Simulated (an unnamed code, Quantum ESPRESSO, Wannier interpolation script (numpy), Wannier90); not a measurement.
# Do two codes agree on the Hall response of TaP?, part 2 of 2

Aim: run one cell of TaP through two programs and see how far the Hall conductivities agree.

unnamed code, and Quantum ESPRESSO with Wannier90; PBE, plane waves, spinors with spin–orbit coupling; Wannier interpolation.

So far. Step 4 (Sums over the zone): On the meshes from coarse to fine the spin Hall component z:xy at 100 K reads -152, -172 and -188 (hbar/e) S/cm. The last step changes it by about 8 %, in the same direction as the step before and not much less, so it is still drifting. Step 5 (SCF on spinors, Quantum ESPRESSO): The run, held to time reversal, converged; its Fermi energy lies at 15.75 eV on this program's zero.

## 9. Berry-phase sums

Level of this step: Wannier interpolation of PBE plane-wave DFT on spinors with spin-orbit coupling, PseudoDojo norm-conserving fully relativistic potentials; rigid bands, intrinsic parts (Wannier interpolation script (numpy)).

The same sums are made on Wannier90's model.

A script takes Wannier90's subspace and gauge as they are, with no iterations of its own, and reads the exact spin matrices. Pairs of states closer than 0.02 eV are damped in the spin and orbital sums (the key broadening serves the optics alone). Meshes are rounded to multiples of the Wannier mesh, and the results are averaged over the point group, which imposes its zeros and equalities. 

berry.in

```
seed = w
model = wannier90
reduce_mesh = true
fermi_energy = 15.75133
temperature = 100
threads = 2
electrons = 10
meshes = 30 30 24  60 60 48  90 90 72
outer_window = 2.0 47.9
frozen_window = 2.0 18.75
broadening = 0.2
plane = -0.5 -0.5 -0.0  1 0 0  0 1 0
plane_points = 61
node_window = 0.2
node_mesh = 14
```

Started as:

```sh
$ python berry.py berry.in
```

Output:

```text
Wannier interpolation of Berry-phase quantities

 bands 54, functions 26, k-points 100 (5 5 4), neighbours 8
 states in the outer window: 50 to 52; frozen: 10 to 14
 subspace: Omega_I = 25.7060 A^2 [...]; least singular value of the projections 8.40e-02; [...]; share on the trial orbitals 0.9566
 total spread 45.3301 A^2
   n      centre (A)                     spread (A^2)
   1    1.6601    0.9585    0.0000     2.6040
   2    1.6601    0.9585    0.0000     2.6040
   3    1.6602    0.9585    0.0000     2.7406
   4    1.6602    0.9585    0.0000     2.7406
   5    1.6602    1.0392    0.0000     2.7236
   6    1.6602    1.0392    0.0000     2.7236
[...]
sums are averaged over 24 operations of the point group (12 with time reversal)
 Fermi level of the model for 10 electrons at 100 K: 15.6354 eV (-116 meV from the typed one)
 model ready after 6 s

 anomalous Hall conductivity at the Fermi level (S/cm)
   mesh            T = 0: yz          zx          xy    |  T: yz          zx          xy       seconds   points summed
   30   30   24          0.0         0.0         0.0  |         0.0         0.0         0.0      13.6     21600
   60   60   48          0.0         0.0         0.0  |         0.0         0.0         0.0       8.6     13300
   90   90   72          0.0         0.0         0.0  |         0.0         0.0         0.0      23.8     37000
 mesh 30 30 24: spin Hall z:xy x:yz y:zx    -152.1    -325.8    -283.1; orbital    2521.4    2015.2    2271.2; Nernst   0.000   0.000   0.000
 mesh 60 60 48: spin Hall z:xy x:yz y:zx    -160.2    -333.2    -350.8; orbital    2507.3    2017.8    2281.5; Nernst   0.000   0.000   0.000
 mesh 90 90 72: spin Hall z:xy x:yz y:zx    -176.7    -321.7    -321.5; orbital    2506.2    2013.2    2268.5; Nernst   0.000   0.000   0.000
 largest part removed by the averaging on the shifted mesh 30 30 24 (noise of model and mesh): ahc 7, shc 15, ohc 7

 at the Fermi level, T = 100 K: states below 10.000, density of states 0.347 /eV a cell
[...]
plasma energies xx yy zz (eV):    1.525    1.525    2.334
[...]
spin Hall conductivity ((hbar/e) S/cm); rows current, columns field
   x         0.0        0.0        0.0
             0.0        0.0     -321.7
             0.0      321.5        0.0
   y         0.0        0.0      321.7
             0.0        0.0        0.0
          -321.5        0.0        0.0
   z         0.0     -176.7        0.0
           176.7        0.0        0.0
             0.0        0.0        0.0
 orbital (atom-centred) Hall conductivity ((hbar/e) S/cm); rows current, columns field
   x         0.0        0.0        0.0
             0.0        0.0     2013.2
             0.0    -2268.5        0.0
   y         0.0        0.0    -2013.2
             0.0        0.0        0.0
          2268.5        0.0        0.0
   z         0.0     2506.2        0.0
         -2506.2        0.0        0.0
             0.0        0.0        0.0
[...]
curvature map on 61 x 61 points: largest |Omega| x y z (A^2)        0.0        0.0        6.9

 touching points of neighbouring bands within 0.2 eV: 3 found (1 s; the search isn't exhaustive)
    k (fractional)              lower band  E-EF (eV)  Chern number
   0.0006  -0.0009   0.4995       11      -0.019 line or unresolved
   0.0001  -0.0001  -0.3207       10      -0.010 line or unresolved
  -0.0002   0.0002   0.3276       10      -0.028 line or unresolved

 done after 56 s
```

Run time: 56 s. Hardware: 2 threads of Arm Neoverse V1, shared host; peak memory 0.28 GiB; 1.8 min of CPU time.

Counting electrons on the dense mesh moves the Fermi energy by -116 meV from the typed one; the mesh and smearing of the self-consistent run and the miss of the model all enter. All sums of the script use the moved value.

The model follows the run's bands within 1.5 eV of the Fermi energy to 19 meV r.m.s. and 84 meV at worst, inside the 50 and 400 meV that were set as limits.

On the meshes from coarse to fine the spin Hall component z:xy at 100 K reads -152, -160 and -177 (hbar/e) S/cm. The last step changes it by about 9 %.

## 10. The two chains compared

Potentials: norm-conserving in the unnamed code, norm-conserving in Quantum ESPRESSO (the same PseudoDojo files). Cutoffs 630 and 666.7 eV, self-consistent meshes 7×7×6 and 7×7×6, smearing 0.05 and 0.136 eV.

```
                                              quantity  unnamed  Quantum ESPRESSO
                spin Hall conductivity ((hbar/e) S/cm)     -188              -177
miss along the path near the Fermi energy, r.m.s. (eV)  0.01431            0.0194
```

The runs together, line y:zx. Spin Hall conductivity, y:zx against shift of the Fermi energy, zero at the neutral filling; values in (hbar/e) S/cm:

```
shift of the Fermi energy (eV)  unnamed  Quantum ESPRESSO
                          -1.4    -508              -511
                          -1.2   -90.8              -198
                          -1.0    -129              -187
                          -0.8    -199              -218
                          -0.6    -194              -220
                          -0.4    -302              -324
                          -0.2    -364              -374
                           0.0    -313              -322
                           0.2    -327              -331
                           0.4    -304              -313
                           0.6   -88.1              -101
                           0.8    54.8              36.2
                           1.0     130               116
                           1.2     162               155
                           1.4     115               113
```

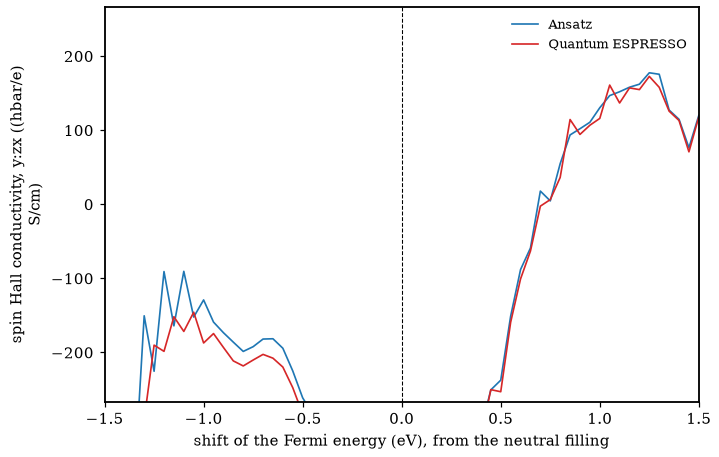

Spin Hall conductivity, y:zx against shift of the Fermi energy.

## 11. By hand

The volume an atom is 15.81 Å³, and its cube root, d = 2.51 Å, serves as a length scale. One conductance quantum over that length gives (e²/h)/d = 3.874×10⁻⁵ S / 2.51×10⁻⁸ cm = 1543 S/cm. The computed -177 (ħ/e) × S/cm is -0.11 of that. For a sample with a resistivity of 50 μΩ cm (σ = 2×10⁴ S/cm, a value assumed for the example) the spin Hall angle, θ = (2e/ħ) σ_s/σ, would be 2 × -177/20000 = -1.8 %; authors who leave out the factor 2 quote half of that.

## 12. Outcome

```json
{
 "spin Hall conductivity, the unnamed code": "-188 (hbar/e) S/cm",
 "spin Hall conductivity, Quantum ESPRESSO": "-177 (hbar/e) S/cm"
}
```

In words: The spin Hall conductivities, -188 and -177, differ by 5.9 % of the larger, which lies inside the last mesh step of the sums (16), so no difference between the programs is shown. In doubt for the unnamed code: the spin Hall value (on a common mesh another Wannier model of this state gives -97.2 against -172 for one component). Over the scan the two curves (y:zx) lie furthest apart at a shift of -1.50 eV (-1176 against -923), which is 22 % of the larger curve's peak. Both models are summed by one script on like meshes, so this tests the states and the Wannier functions, not the sum. The spin operators differ too: projected for the unnamed code, exact for Quantum ESPRESSO. postw90, at 0 K, on coarse meshes and at the typed Fermi energy (+116 meV from the one used above), gives a spin Hall component z:xy of -26.1 on 20×20×16; sums at 0 K on such meshes scatter, so these are rough checks. The orbital Hall values in the logs, 2524 and 2506, use the same shells but different trial orbitals. Only the intrinsic part is computed; wherever there are carriers, scattering adds side-jump and skew parts of either sign. The cell comes from a database of computed structures and need not be a phase that has been made.

[Logs and program files are shortened in this print: banners, set-up blocks, solver, clock and traceback lines can be left out without a mark of their own.]

[Logs are printed without paths, hosts, clocks, repeated set-up lines and the standing remarks that a program may print on its own settings, such as how far it seeks lower states.]

[Hosts, paths, dates, database ids (printed as entryN), source tags and the programs' standing remarks are cut or masked in the printed files.]

[Where a cell is said to come from a database of computed structures, the database is the Materials Project.]

[Lattice constants of own cells that a recipe calls measured were typed without a cited source.]

[This study's Quantum ESPRESSO runs used version 7.5.]
